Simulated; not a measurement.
# InAgP2S6(010) slab (80 atoms): geometry optimisation, part 3 of 3

Aim: bring InAgP2S6(010) slab (80 atoms) to a nearby minimum of the energy and see what moves.

Kohn-Sham DFT, PBE, PAW (set soft_2), plane waves.

The cell: 8 In, 8 Ag, 16 P and 48 S. Sampling is at Γ alone, for a cell whose shortest periodic width is 12 Å.

So far. Step 3 (Relaxation): The relaxation changed the energy by -45.3 meV/atom, and atoms moved by 0.20 Å r.m.s., 0.47 Å at most.

## Step 5: Single point at the relaxed geometry

One more single point at the end of the walk gives the fuller output and checks the residual forces.

File input.yaml:

```yaml
crystal:
  lattice:
    - [12.364, 0.0, 0.0]
    - [0.0, 12.957, 0.0]
    - [0.0, 0.0, 23.17475]
  atoms:
    - { symbol: In, position: [0.4867, 0.7501, 0.30946] }
    - { symbol: In, position: [0.47833, 0.24813, 0.30839] }
    - { symbol: Ag, position: [0.23684, 0.75451, 0.38719] }
    - { symbol: Ag, position: [0.49201, 0.24685, 0.46391] }
    [... 70 atom lines left out ...]
    - { symbol: S, position: [0.89961, 0.12629, 0.69804] }
    - { symbol: S, position: [0.90238, 0.12334, 0.54855] }
    - { symbol: S, position: [0.63563, 0.10556, 0.61944] }
    - { symbol: S, position: [0.84546, 0.38869, 0.62044] }
    - { symbol: S, position: [0.58031, 0.36662, 0.69872] }
    - { symbol: S, position: [0.57828, 0.37282, 0.54897] }
kpoints:
  mp_grid: { grid: [1, 1, 1] }
hamiltonian:
  xc: pbe
scf:
  occupations: { method: gaussian, width: 0.05 }
output:
  forces: true
  populations: true
  dos:
    method: { smearing: { sigma: 0.08 } }
    de: 0.1
    projected: { site_lists: { Ag: [Ag], In: [In], P: [P], S: [S] } }
  eigenvalues: true
  write_density: true
  write_potential: true
  volumetric_format: npy
  elf: true
```

Command:

```console
$ dft run input.yaml --threads 4 --pin off --max-ram 8192MiB --backend cpu --events-out ev --progress --plain --runs-dir out
```

Numbers of over 12 decimals in the logs are rounded to 6 here.

Output:

```text
[...]
Crystal: 80 atoms, lattice volume = 3712.603 Å³
Basis set: ecut = 420 eV, 72567 PW (Γ), exchange–correlation on 180×180×320 points (8 copies of the dense FFT grid, shifted against one another)
Bands: 392, of which v1, the nominal top of the filled ones, is band 312 counted from 1 (311 counted from 0)
Symmetry: 1 space group operations
[...]
k-points: 1
[...]
SCF iter   1: F=—  HF=-160907.436615 eV  |F-HF|=—  |Δ(HF+E_count)|=         —  Δρ=5.75e-3  dr2=6.56e0  ethr=1.77e-3  ⟨swp⟩=8.0  Hψ=1974  notcnv=0  defer=45
[...]
SCF iter  22: F=-160906.960303 eV  HF=-160906.960303 eV  |F-HF|=1.35e-7  |Δ(HF+E_count)|=   2.75e-7  Δρ=9.08e-7  dr2=6.34e-8  ethr=1.60e-11  ⟨swp⟩=23.0  Hψ=3696  notcnv=0
SCF 1 converged in 22 iterations: F = -160906.960303 eV  dr2 = 6.34e-8
[...]
WARN: The output density's exchange-correlation potential varies sharply where the density is thin. Do not read a vacuum level from v_tot or v_xc, or from such a field of the output density. On a cell that repeats whose density bears no net charge and no dipole along the vacuum's axis use v_es (v_loc + v_h of the components); [...]
SCF converged after 22 iterations
Free energy (F): -160906.960303 eV
[...]
Internal energy: -160906.862718 eV  (E = F + TS)
E sigma→0 (E₀):  -160906.911511 eV
Entropy (-TS):   -0.097584 eV (-1.220 meV/atom)
Fermi energy:    -0.007509 eV
[...]
--- Forces (eV/Å), atoms counted from 1 ---
  atom   1  In     0.12287183    -0.04628429     0.30160342
  atom   2  In     0.35416783     0.24853406     0.73505677
  atom   3  Ag     0.00527913    -0.09736956    -1.17243006
  atom   4  Ag     0.00344168    -0.00879350     0.00248390
  atom   5  P      0.00024866    -0.00133423    -0.00225237
  atom   6  P      0.00108575    -0.00039465    -0.00143348
  atom   7  P     -1.10241432    -0.61885899     0.76586907
  atom   8  P      1.82020476     0.59483836    -0.83036278
  atom   9  S      0.27231624     0.63067529     0.40447470
  atom  10  S      0.54245911    -1.57720374     0.23432815
  atom  11  S      0.00376817     0.00266307    -0.00014623
  atom  12  S      0.00316282     0.00379986     0.00330102
  atom  13  S      0.14131027    -0.13214995     0.40441976
  atom  14  S     -0.48228052     1.65701888     0.16480814
[...]
atom  79  S      0.00398233    -0.00326497    -0.00036653
  atom  80  S     -0.00108651     0.00733418    -0.00062591
  max |Σ_I F_I| component: 7.79e-6 eV/Å
--- Band table (eV) ---
[...]
--- Löwdin populations: 80 sites ---
  site symbol       q [e]
     0     In     12.5175
     1     In     12.5241
     2     Ag     18.2720
[...]
79      S      6.2551
  spilling = 0.010274 (of n_electrons = 624.000000)
```

It took 73 s on 4 threads of Arm Neoverse V2, shared host; peak memory 4.4 GiB.

The program notes that the exchange-correlation potential is rough where the density is thin.

The run gave:

```yaml
free_energy: -160906.9603 eV
free_energy_per_atom: -2011.3370 eV/atom
scf_cycles: 22
r_m_s_force_component: 0.3989 eV/Å
longest_force: 2.158 eV/Å
fermi_energy: -0.007509 eV
levels_partly_filled_by_over_2_per_cent: 6
spilling_of_the_projection: 0.01027
```

Neighbours are counted within 2.48 Å (S-P), 3.33 Å (S-Ag), 3.23 Å (S-In), 2.42 Å (P-P), the cutoffs taken from the relaxation.

Length of the force by element and coordination:

```
element  coordination  atoms  mean length of the force (eV/Å)  spread   least    most
     Ag           all      8                            0.308   0.504  0.0062    1.19
     Ag             4      2                           0.0263  0.0016  0.0247  0.0278
     Ag             6      6                            0.402   0.551  0.0062    1.19
     In           all      8                            0.248   0.285  0.0075   0.853
     In             4      4                            0.485   0.223   0.286   0.853
     In             6      4                           0.0107  0.0021  0.0075  0.0132
      P           all     16                            0.423   0.757  0.0018    2.16
      P             3      4                            0.018  0.0057   0.012  0.0243
      P             4     12                            0.558   0.831  0.0018    2.16
      S           all     48                            0.354   0.581  0.0037    1.99
      S             2     16                            0.611   0.726  0.0052    1.99
      S             3     32                            0.226    0.44  0.0037    1.58
```

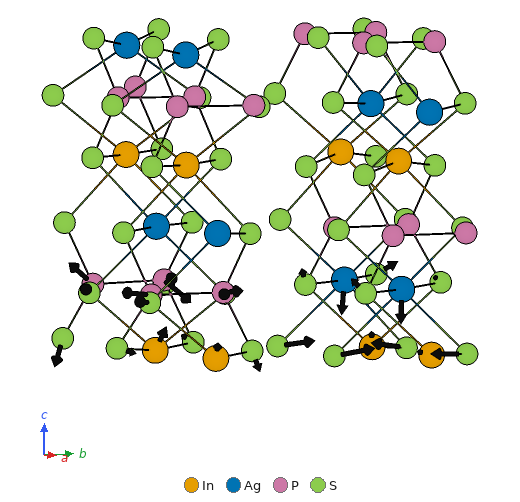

Forces as arrows; the longest in the cell is 2.16 eV/Å. Some periodic images of atoms are drawn too.

Löwdin charges by element and coordination (they lack the spilled electrons, 0.080 e an atom on average):

```csv
element,coordination,atoms,mean charge (e),spread,least,most
Ag,all,8,0.657,0.0543,0.585,0.728
Ag,4,2,0.627,0.0023,0.625,0.630
Ag,6,6,0.667,0.0595,0.585,0.728
In,all,8,0.412,0.0691,0.331,0.500
In,4,4,0.480,0.014,0.462,0.500
In,6,4,0.344,0.0129,0.331,0.358
P,all,16,0.669,0.154,0.396,0.783
P,3,4,0.402,0.0038,0.396,0.406
P,4,12,0.758,0.0135,0.739,0.783
S,all,48,-0.268,0.0475,-0.381,-0.202
S,2,16,-0.299,0.0635,-0.381,-0.222
S,3,32,-0.252,0.0255,-0.304,-0.202
```

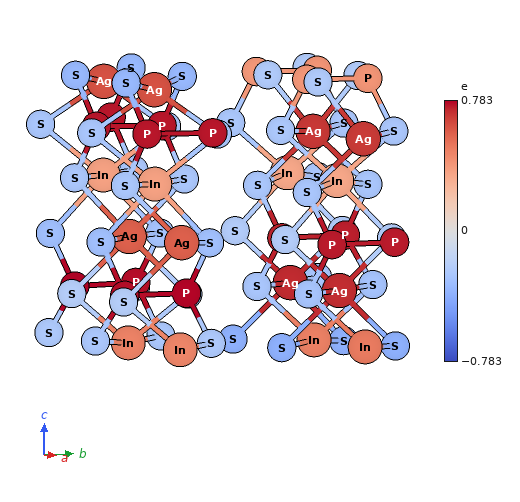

Atoms coloured by Löwdin charge. Some periodic images of atoms are drawn too.

Density of states as counts of states in windows of 1 eV (from the Fermi level), total and the larger projections:

```
from (eV)  to (eV)  total   S p  Ag d   P p   S s  P s  In d
      -18      -17    0.0   0.0   0.0   0.0   0.0  0.0   0.0
      -17      -16    4.7   0.5   0.0   0.0   1.6  2.1   0.1
      -16      -15   12.2   1.1   0.0   0.3   4.6  4.1   1.4
      -15      -14   89.5   1.5   0.0   1.0   7.8  4.2  74.3
      -14      -13   18.1   0.5   0.1   2.8  10.8  0.9   1.9
      -13      -12   42.5   0.6   0.2   7.1  30.9  0.2   1.7
      -12      -11    3.7   0.0   0.0   0.2   3.0  0.0   0.1
      -11      -10    7.3   0.3   0.0   0.3   5.3  0.4   0.1
      -10       -9   13.6   1.5   0.1   2.2   5.9  3.1   0.0
       -9       -8    6.4   2.0   0.1   0.2   2.2  1.5   0.0
       -8       -7   11.6   3.8   0.3   0.9   3.3  2.6   0.0
       -7       -6   12.4   5.3   0.2   3.8   0.2  0.1   0.0
       -6       -5   42.1  20.8   3.1  11.2   3.5  0.1   0.1
       -5       -4   40.9  18.5  10.6   5.6   2.3  0.1   0.0
       -4       -3   76.9  25.8  41.2   3.7   2.0  0.5   0.0
       -3       -2   66.2  42.6  13.6   3.3   1.6  0.4   0.1
       -2       -1   62.2  50.9   4.0   2.4   0.7  0.5   0.1
       -1        0   47.6  37.2   4.4   2.8   0.4  0.6   0.0
        0        1   14.0   9.1   1.2   0.9   0.2  0.3   0.0
        1        2    8.1   3.8   0.0   0.3   0.2  0.2   0.0
        2        3   24.7   9.8   0.1   3.8   1.2  3.3   0.0
        3        4   50.2  16.2   0.2  13.9   2.1  3.8   0.0
        4        5   50.6  12.5   0.1  10.6   2.1  0.9   0.0
```

The curve was stored every 0.100 eV, coarse against its broadening of 0.08 eV, so these counts are rough.

The stored curve holds about 558 of the 624 electrons; the rest, give or take the few that broadening carries across the Fermi level, lie in deeper levels below its range.

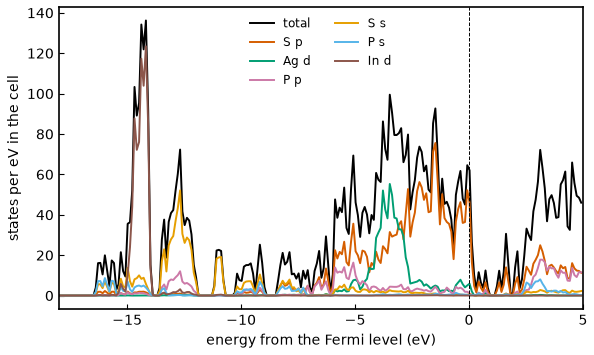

Total and projected density of states, with the broadening of the input.

The levels nearest the highest filled one (over half full), pooled over k-points and spins:

```csv
level less the highest filled one (eV),occupation
-0.182,2
-0.119,2.00
-0.0998,2.00
-0.0541,1.88
-0.0502,1.85
0,1.01
0.006,0.881
0.0365,0.311
0.0645,0.071
0.177,0
0.449,0
0.727,0
```

Planar average of the electrostatic potential energy along the normal, with the Fermi level as zero, after a running mean with a triangular window 4 Å wide at its base:

| height (Å) | potential energy (eV) |
| --- | --- |
| 0.0 | 5.50 |
| 0.9 | 5.45 |
| 1.9 | 5.40 |
| 2.8 | 5.35 |
| 3.6 | 5.29 |
| 4.6 | 4.96 |
| 5.5 | 3.57 |
| 6.5 | 0.70 |
| 7.4 | -1.66 |
| 8.3 | -2.68 |
| 9.3 | -3.10 |
| 10.1 | -2.97 |
| 11.0 | -2.71 |
| 12.0 | -2.30 |
| 12.9 | -2.42 |
| 13.8 | -2.70 |
| 14.8 | -2.91 |
| 15.6 | -2.18 |
| 16.5 | -0.04 |
| 17.5 | 3.32 |
| 18.4 | 5.21 |
| 19.4 | 5.68 |
| 20.3 | 5.65 |
| 21.1 | 5.61 |
| 22.2 | 5.55 |
| 23.0 | 5.51 |

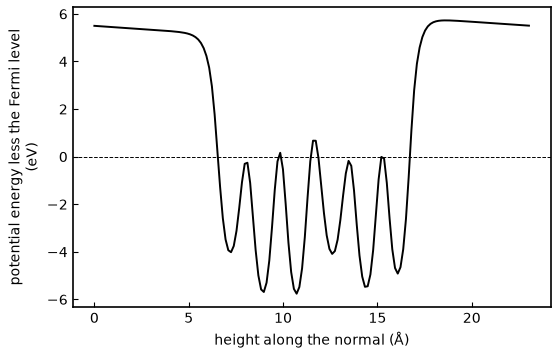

Planar average of the electrostatic potential energy; the dashed line is the Fermi level.

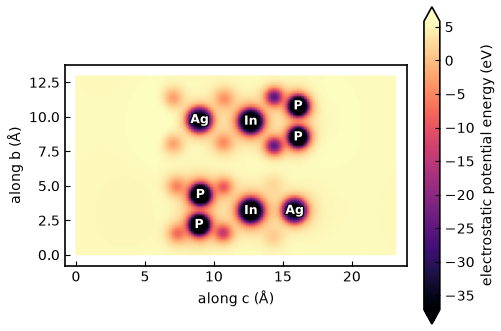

Electrostatic potential energy in the cb plane at fractional x = 0.237, with atoms of Ag and P and In within 0.2 Å of it. With pseudopotentials it is smooth inside the atoms' cores, unlike the true potential.

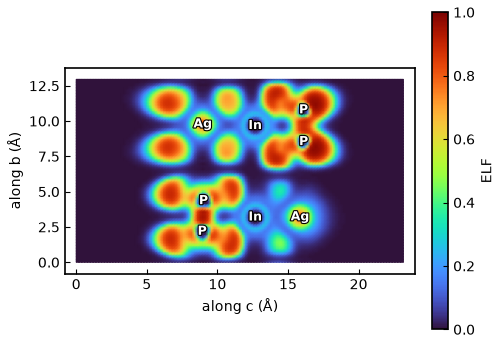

ELF in the cb plane at fractional x = 0.237, with atoms of Ag and P and In within 0.2 Å of it. It is the smooth field of the valence electrons, not physical close to the nuclei.

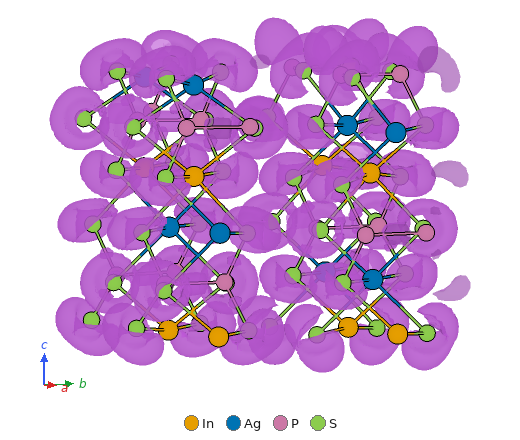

Surface of ELF = 0.85.

Mean Löwdin charges: Ag +0.66, In +0.41, P +0.67, S -0.27 e (they miss 1.0 % of the electrons, so they add up to more than the cell's charge). Within 0.4 eV of the Fermi level the largest share is S p (76 % of the projected weight). The potential slopes across the vacuum by 0.054 eV/Å: the slab bears a dipole, and with periodic images along the normal there is no flat vacuum level to read.

Local excerpt of 16 atoms (numbers count through the whole input) about In21, one of the 8 In atoms; x, y, z are measured from there.

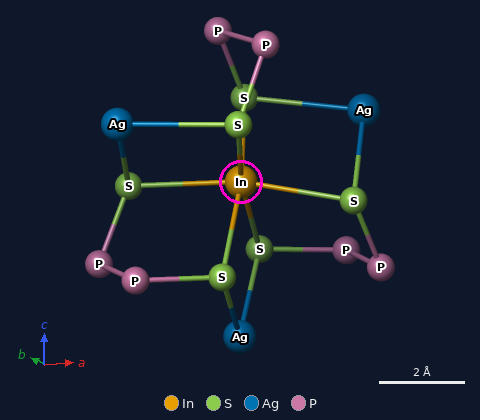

The atoms of the table, within 3.9 Å (arrows a, b, c point along x, y, z); some may hide others; the central atom is ringed.

| atom | x | y | z | distance (Å) | bonds | Löwdin charge (e) | Fx | Fy | Fz (eV/Å) |
| --- | --- | --- | --- | --- | --- | --- | --- | --- | --- |
| In21 | 0.00 | 0.00 | 0.00 | 0.00 | 6 | 0.33 | -0.01 | 0.00 | -0.01 |
| S33 | -0.71 | -1.78 | 1.68 | 2.55 | 3 | -0.25 | -0.02 | -0.01 | -0.02 |
| S29 | 0.72 | 1.78 | 1.69 | 2.56 | 3 | -0.25 | 0.01 | 0.00 | -0.01 |
| S12 | -1.03 | -1.53 | -1.98 | 2.71 | 3 | -0.22 | 0.00 | 0.00 | 0.00 |
| S11 | 1.05 | 1.64 | -1.93 | 2.74 | 3 | -0.22 | 0.00 | 0.00 | 0.00 |
| S34 | 2.21 | -1.68 | -0.31 | 2.79 | 3 | -0.26 | 0.00 | 0.00 | 0.00 |
| S30 | -2.21 | 1.70 | -0.24 | 2.80 | 3 | -0.25 | 0.00 | -0.01 | 0.01 |
| Ag23 | 3.08 | 0.02 | 1.53 | 3.44 | 6 | 0.69 | 0.00 | 0.00 | -0.01 |
| Ag63 | -3.10 | 0.00 | 1.55 | 3.47 | 6 | 0.69 | 0.00 | 0.00 | 0.01 |
| P25 | -0.18 | 1.11 | 3.44 | 3.62 | 3 | 0.41 | 0.01 | -0.01 | 0.00 |
| P26 | 0.20 | -1.14 | 3.45 | 3.64 | 3 | 0.40 | 0.00 | 0.02 | 0.02 |
| Ag3 | 0.00 | 0.11 | -3.72 | 3.72 | 6 | 0.73 | 0.01 | -0.10 | -1.17 |
| P46 | -3.05 | -1.11 | -2.01 | 3.82 | 4 | 0.75 | 0.00 | 0.00 | 0.00 |
| P5 | 3.05 | 1.16 | -1.99 | 3.82 | 4 | 0.74 | 0.00 | 0.00 | 0.00 |
| P6 | 3.11 | -1.08 | -2.05 | 3.88 | 4 | 0.74 | 0.00 | 0.00 | 0.00 |
| P45 | -3.16 | 1.11 | -1.96 | 3.88 | 4 | 0.75 | 0.00 | -0.01 | 0.00 |

The column of bonds counts only the pairs S-P within 2.48 Å, S-Ag within 3.33 Å, S-In within 3.23 Å, P-P within 2.42 Å; other neighbours, such as metal atoms beside each other in a compound, aren't counted, and periodic images can show an atom twice.

## Step 6: Results

```json
{
 "energy change in the relaxation": "-45.32 meV/atom",
 "r.m.s. displacement": "0.195 Å",
 "largest displacement": "0.469 Å",
 "free energy per atom": "-2011.3370 eV/atom",
 "r.m.s. force component": "0.3989 eV/Å",
 "wall time of the 3 DFT runs": "6.7 min"
}
```

In words: Relaxation lowers the energy by 45.3 meV/atom and moves atoms by 0.20 Å r.m.s.; the r.m.s. force component goes from 0.81 to 0.40 eV/Å, held atoms included. By the final cutoffs no bond was broken or made. First to last step the energy falls by 3.625 eV; the largest move, 0.47 Å, is that of S71. The S-Ag bonds change most in mean length: from 2.763 Å (spread 0.061) to 2.709 Å (spread 0.138). With the cutoffs above, 75 % of Ag atoms have 6, 50 % of In atoms have 4 and as many 6, 75 % of P atoms have 4 and 67 % of S atoms have 3 bonded neighbours. 6 levels are partly filled, by over 2 % (at Γ alone): no clear gap opens at this level. Levels of broken or missing bonds inside a gap of the host would look the same.

What to keep in mind: The slab bears a dipole and has periodic images along its normal, so a spurious field crosses the vacuum. 26 atoms were held in place, and force statistics include the forces on them.

[Logs are printed without paths, hosts, clocks, repeated set-up lines and the standing remarks that a program may print on its own settings, such as how far it seeks lower states.]

[Hosts, paths, dates, database ids (printed as entryN), source tags and the programs' standing remarks are cut or masked in the printed files.]
